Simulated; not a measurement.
# AlH− (doublet): one geometry, many settings at distance Al1–H2 = 4.578 Å

Aim: run AlH− (doublet) at one geometry under a spread of methods and options, and see what each costs and gives.

The runs use an electronic-structure code, Gaussian basis; the settings change from run to run.

19 further runs of the same task are left out: 11 that didn't finish, 8 set aside as unsound or not needed.

## (1) What is computed

The geometry derives from a PBE0/def2-TZVPD stationary point (not a proven minimum). One bond is set to the value named and the two fragments are kept rigid.

2 atoms, charge -1, spin multiplicity 2.

Atoms are counted from 1 here; the program's logs count them from 0.

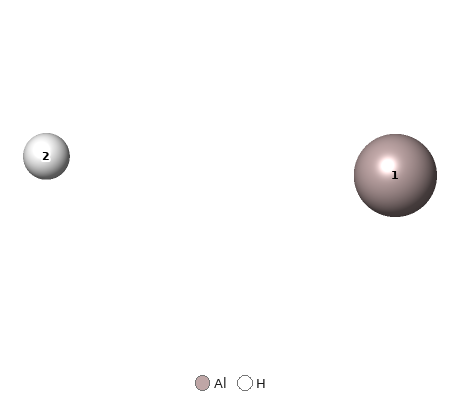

The structure; aluminium light grey, hydrogen white; atoms are numbered from 1 in the order of the file.

As a file:

| atom | x (Å) | y (Å) | z (Å) |
| --- | --- | --- | --- |
| Al1 | 0.0000 | 0.0000 | 0.0000 |
| H2 | 0.0000 | 0.0000 | 4.5780 |

## (2) HF/aug-cc-pVDZ

File in.yaml:

```yaml
crystal:
  periodic: [false, false, false]
  atoms:
    - {symbol: Al, position_ang: [0.000000, 0.000000, 0.000000]}
    - {symbol: H, position_ang: [0.000000, 0.000000, 4.578000]}
basis:
  gaussian: {orbitals: aug-cc-pVDZ}
total_charge: -1
magnetization: {spin_polarized: true, initial_magnetization: 1}
hamiltonian: {xc: hf, pseudopotentials: {relativity: none}}
accuracy: high
output: {forces: true, orbitals: {seedname: orbitals}}
```

The run is started by

```bash
dft run in.yaml --threads 1 --pin off --events-out ev --progress --plain --max-ram 2393MiB
```

Standard output, shortened:

```text
Functional definition: HF
  name "HF"
  cite "Fock, Z. Phys. 61, 126 (1930) doi:10.1007/BF01340294"
  parent pbe
[...]
608 factors; integrals over basis functions are off by at most 3.3e-9 eV
[...]
mean field -6595.42360208 eV, -242.3773468377 hartree, gradient 3.1e-8 eV, S^2 1.640371; 9 other end points of the search recorded, 0 dependent functions left out
[...]
reference -6595.42360208 eV, -242.3773468377 hartree; 8, 7 occupied and 28, 29 virtual orbitals, 608 factors
Total energy: -6595.42360208 eV, -242.3773468377 hartree
Atom 0 at     0.000000     0.000000     0.000000 Å, force     0.000000     0.000000     0.106245 eV/Å
Atom 1 at     0.000000     0.000000     4.578000 Å, force    -0.000000    -0.000000    -0.106245 eV/Å
Dipole moment:    -0.000000    -0.000000    -0.487695 e Å
```

Run time: 1.3 s. Hardware: 1 thread of Arm Neoverse V2, shared host.

From the report: ⟨S²⟩ of the determinant 1.640 (pure doublet: 0.75). The determinant is far from a pure spin state, so its energy mixes those of several spin states (harmless only where they are near-degenerate, as at dissociation).

## (3) MRCISD+Q(relaxed)(5,5)/def2-SVP

File in.yaml:

```yaml
crystal:
  periodic: [false, false, false]
  atoms:
    - {symbol: Al, position_ang: [0.000000, 0.000000, 0.000000]}
    - {symbol: H, position_ang: [0.000000, 0.000000, 4.578000]}
basis:
  gaussian: {orbitals: def2-SVP, point_charges: [{charge: 0.50, position_ang: [3.193, -0.044, 0.602]}]}
total_charge: -1
magnetization: {spin_polarized: false, initial_magnetization: 1}
correlation: {method: fic_mrcisd_q_relaxed, electrons: all, active_space: {window: {electrons: 5, orbitals: 5}, states: [{multiplicity: 2, weights: [1, 0.5, 1]}], root: 2}}
scf: {lower_state_search: off}
```

Same command.

Standard output, shortened:

```text
Functional definition: HF
  name "HF"
  cite "Fock, Z. Phys. 61, 126 (1930) doi:10.1007/BF01340294"
  parent pbe
[...]
306 factors; integrals over basis functions are off by at most 3.5e-8 eV
[...]
mean field -6593.88278167 eV, -242.3207227320 hartree, gradient 2.4e-6 eV, S^2 0.750000; 0 other end points of the search recorded, 0 dependent functions left out
reference -6593.88278167 eV, -242.3207227320 hartree; 8, 7 occupied and 15, 16 virtual orbitals, 306 factors
state -6595.30016939 eV, -242.3728107699 hartree
state -6595.18525783 eV, -242.3685878482 hartree
state -6594.81490697 eV, -242.3549777052 hartree
contracted CI cycle   1: correlation 0.00000000 eV, 0.0000000000 hartree, residual 8.31e0 eV
contracted CI cycle   2: correlation -1.22324579 eV, -0.0449534538 hartree, residual 1.95e0 eV
[...]
contracted CI cycle  35: correlation -1.31362361 eV, -0.0482747771 hartree, residual 8.09e-3 eV
contracted CI cycle  36: correlation -1.31362954 eV, -0.0482749951 hartree, residual 1.42e-2 eV
contracted CI cycle  37: correlation -1.31369588 eV, -0.0482774333 hartree, residual 9.82e-2 eV
contracted CI cycle  38: correlation -1.31359705 eV, -0.0482738013 hartree, residual 1.76e-2 eV
contracted CI cycle  39: correlation -1.31360422 eV, -0.0482740648 hartree, residual 7.00e-3 eV
contracted CI cycle  40: correlation -1.31360576 eV, -0.0482741214 hartree, residual 3.70e-3 eV
contracted CI cycle  41: correlation -1.31360622 eV, -0.0482741383 hartree, residual 2.40e-3 eV
contracted CI cycle  42: correlation -1.31360647 eV, -0.0482741473 hartree, residual 1.89e-3 eV
state -6594.81490697 eV, -242.3549777052 hartree; corrected -6596.18754910 eV, -242.4054213728 hartree
Total energy: -6596.18754910 eV, -242.4054213728 hartree
Checks for a lower state left out: stability, starts, cluster_reference, orbital_swaps, neighbouring_geometries, increment
```

Wall time 1.5 s (1 thread of Arm Neoverse V2, shared host).

From the report: 100 determinants; active occupations (of the averaged states) 1.96, 1.21, 0.64, 0.62, 0.57.

## (4) BCCD(T) on ROHF/def2-SVPD

File in.yaml:

```yaml
crystal:
  periodic: [false, false, false]
  atoms:
    - {symbol: Al, position_ang: [0.000000, 0.000000, 0.000000]}
    - {symbol: H, position_ang: [0.000000, 0.000000, 4.578000]}
basis:
  gaussian: {orbitals: def2-SVPD}
total_charge: -1
magnetization: {spin_polarized: false, initial_magnetization: 1}
correlation: {method: bccd_t, electrons: valence}
scf: {lower_state_search: full}
output: {forces: true}
```

The command is unchanged.

Standard output, shortened:

```text
Functional definition: HF
  name "HF"
  cite "Fock, Z. Phys. 61, 126 (1930) doi:10.1007/BF01340294"
  parent pbe
[...]
291 factors; integrals over basis functions are off by at most 7.5e-4 eV
[...]
mean field -6592.18124969 eV, -242.2581925853 hartree, gradient 3.4e-6 eV, S^2 0.750000; 20 other end points of the search recorded, 0 dependent functions left out
[...]
determinant -6592.18124969 eV, -242.2581925853 hartree, with singles and doubles -6594.51610164 eV, -242.3439968115 hartree
determinant -6591.84016173 eV, -242.2456578337 hartree, with singles and doubles -6594.13703298 eV, -242.3300662955 hartree
determinant -6591.36964671 eV, -242.2283667257 hartree, with singles and doubles -6593.89063087 eV, -242.3210111849 hartree
determinant -6591.26134522 eV, -242.2243867194 hartree, with singles and doubles -6593.29279002 eV, -242.2990409390 hartree
[...]
determinant -6591.84016173 eV, -242.2456578337 hartree, with singles and doubles -6594.13948359 eV, -242.3301563536 hartree
unrestricted determinant -6592.70158344 eV, -242.2773144978 hartree, S^2 1.7174
5 core orbitals not correlated: weight in the atoms' cores, before any rotation towards them, 1.000 or more for the frozen orbitals, at most 0.000 for the correlated occupied ones
reference -6592.18124969 eV, -242.2581925853 hartree; 3, 2 occupied and 24, 25 virtual orbitals, 291 factors
second order -1.56222511 eV of doubles, -0.05303518 eV of singles
cycle   1  -2.37110552 eV  change   -1.8e-2 eV  update   4.0e-2
[...]
cycle  33  -2.35042414 eV  change   -1.2e-7 eV  update   1.2e-7
perturbative correction -0.07196144 eV, -0.0026445343 hartree
[...]
Total energy: -6594.60363528 eV, -242.3472136135 hartree
Atom 0 at     0.000000     0.000000     0.000000 Å, force     0.000000    -0.000000     0.467771 eV/Å
Atom 1 at     0.000000     0.000000     4.578000 Å, force    -0.000000     0.000000    -0.467771 eV/Å
Dipole moment:     0.000000     0.000000    -2.274392 e Å
```

It took 2.8 s on 1 thread of Arm Neoverse V2, shared host.

From the report: correlation -2.4224 eV; largest double amplitude 0.12.

## (5) CASCI(5,4)/aug-cc-pVDZ

File in.yaml:

```yaml
crystal:
  periodic: [false, false, false]
  atoms:
    - {symbol: Al, position_ang: [0.000000, 0.000000, 0.000000]}
    - {symbol: H, position_ang: [0.000000, 0.000000, 4.578000]}
basis:
  gaussian: {orbitals: aug-cc-pVDZ}
total_charge: -1
magnetization: {spin_polarized: false, initial_magnetization: 1}
correlation: {active_space: {window: {electrons: 5, orbitals: 4}, fixed_orbitals: true}}
```

The command is unchanged.

Standard output:

```text
Functional definition: HF
  name "HF"
  cite "Fock, Z. Phys. 61, 126 (1930) doi:10.1007/BF01340294"
  parent pbe
  exchange = exact_x
  correlation = 0
356 factors; integrals over basis functions are off by at most 6.7e-4 eV
mean field evaluation 1: about -6592.5673 eV, gradient 9.2e0 eV
mean field evaluation 2: about -6592.5679 eV, gradient 9.2e0 eV
mean field evaluation 4: about -6595.0574 eV, gradient 1.6e0 eV
mean field evaluation 8: about -6595.1246 eV, gradient 4.5e-3 eV
mean field evaluation 16: about -6594.8150 eV, gradient 5.8e-1 eV
mean field evaluation 32: about -6594.8301 eV, gradient 1.2e-6 eV
mean field evaluation 64: about -6594.8560 eV, gradient 2.0e-1 eV
mean field evaluation 96: about -6594.8301 eV, gradient 1.9e-4 eV
mean field -6595.12463642 eV, -242.3663600525 hartree, gradient 4.4e-6 eV, S^2 0.750000; 13 other end points of the search recorded, 0 dependent functions left out
reference -6595.12463642 eV, -242.3663600525 hartree; 8, 7 occupied and 28, 29 virtual orbitals, 356 factors
state -6595.12951865 eV, -242.3665394710 hartree
Total energy: -6595.12951865 eV, -242.3665394710 hartree
```

Run time: 0.45 s. Hardware: 1 thread of Arm Neoverse V2, shared host.

From the report: 12 determinants; active occupations 2.00, 2.00, 1.00, 0.00.

## (6) CCSD/6-31G*

File in.yaml:

```yaml
crystal:
  periodic: [false, false, false]
  atoms:
    - {symbol: Al, position_ang: [0.000000, 0.000000, 0.000000]}
    - {symbol: H, position_ang: [0.000000, 0.000000, 4.578000]}
basis:
  gaussian: {orbitals: "6-31G*"}
total_charge: -1
magnetization: {spin_polarized: false, initial_magnetization: 1}
hamiltonian: {xc: {name: PBE}}
correlation: {method: ccsd, electrons: all}
scf: {lower_state_search: full}
```

Same command.

Standard output, shortened:

```text
Functional definition: PBE
  name "PBE"
  cite "Perdew, Burke & Ernzerhof, Phys. Rev. Lett. 77, 3865 (1996) doi:10.1103/PhysRevLett.77.3865"
  parent pbe
[...]
198 factors; integrals over basis functions are off by at most 1.2e-4 eV
[...]
mean field -6604.95606046 eV, -242.7276582218 hartree, gradient 2.3e-6 eV, S^2 0.750000; 18 other end points of the search recorded, 0 dependent functions left out
unrestricted determinant -6594.25131901 eV, -242.3342662297 hartree, S^2 1.7113
reference -6592.83961858 eV, -242.2823871956 hartree; 8, 7 occupied and 13, 14 virtual orbitals, 198 factors
second order -2.26425243 eV of doubles, -0.60240054 eV of singles
cycle   1  -2.45013290 eV  change   -3.2e-1 eV  update   9.7e-2
[...]
cycle  28  -3.18733435 eV  change    6.5e-6 eV  update   9.8e-7
WARN: these amplitudes may be one of several solutions (largest doubles amplitude 0.32, level shift 3.49 eV)
Total energy: -6596.02695293 eV, -242.3995195724 hartree
```

Run time: 3.3 s. Hardware: 1 thread of Arm Neoverse V2, shared host.

From the report: correlation -3.1873 eV; T1 0.136; largest double amplitude 0.32. The orbitals are Kohn-Sham ones, so correlation energy and T1 don't compare with those on Hartree-Fock orbitals. The report flags that the cluster equations may have other roots.

(Continued in part 2 of 2.)
